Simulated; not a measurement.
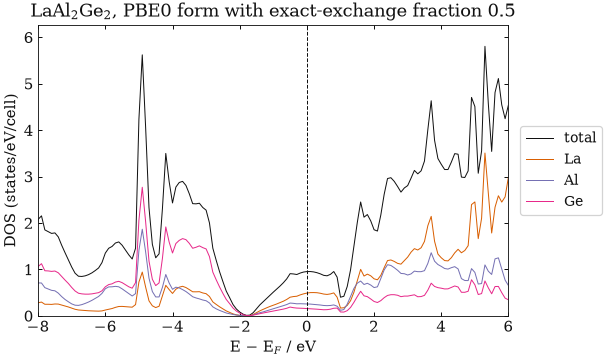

Density of states. Energies are counted from the Fermi level. The partial curves are projected on Löwdin-orthogonalised atomic shells.

Input of the run:

```
crystal:
  lattice:
    - [4.3091110831, 0.0, 0.0]
    - [-2.1545555415, 3.7317996657, 0.0]
    - [0.0, 0.0, 6.9736346019]
  atoms:
    - { symbol: La, position: [0.0, 0.0, 0.0] }
    - { symbol: Al, position: [0.3333333333, 0.6666666667, 0.6388730622] }
    - { symbol: Al, position: [0.6666666667, 0.3333333333, 0.3611269378] }
    - { symbol: Ge, position: [0.3333333333, 0.6666666667, 0.2690225716] }
    - { symbol: Ge, position: [0.6666666667, 0.3333333333, 0.7309774284] }
basis:
  ecutwfc: 420
  ecutrho_ratio: 4
kpoints:
  mp_grid: { grid: [6, 6, 4] }
hamiltonian:
  xc: { exchange: pbe, correlation: pbe, exx: { coeff: 0.5 } }
scf:
  occupations: { method: gaussian, width: 0.05 }
  n_extra_bands: 13
output:
  forces: true
  stress: true
  eigenvalues: true
  populations: true
  hubbard: { sites: [{ species: La, l: f }] }
  dos: { projected: true, de: 0.02 }
```

Run as:
```bash
dft run input.yaml --threads 8 --pin off --max-ram 12288MiB --backend cpu --events-out ev --progress --plain --runs-dir out
```

> What is the density of states at the Fermi level?

It is a metal. The density of states at the Fermi level is about 0.94 per eV and cell (mean within 0.25 eV), or 0.19 per atom.

> What carries the states at the Fermi level?

By projected weight, the states within 0.3 eV of the Fermi level are La (55 %), Al (30 %) and Ge (20 %).

The calculation behind this (5 atoms in its input) took 49 s on 8 threads of Arm Neoverse V1, with a peak memory of 3.8 GiB. The host was shared, so the time is rough. The program was a development build.
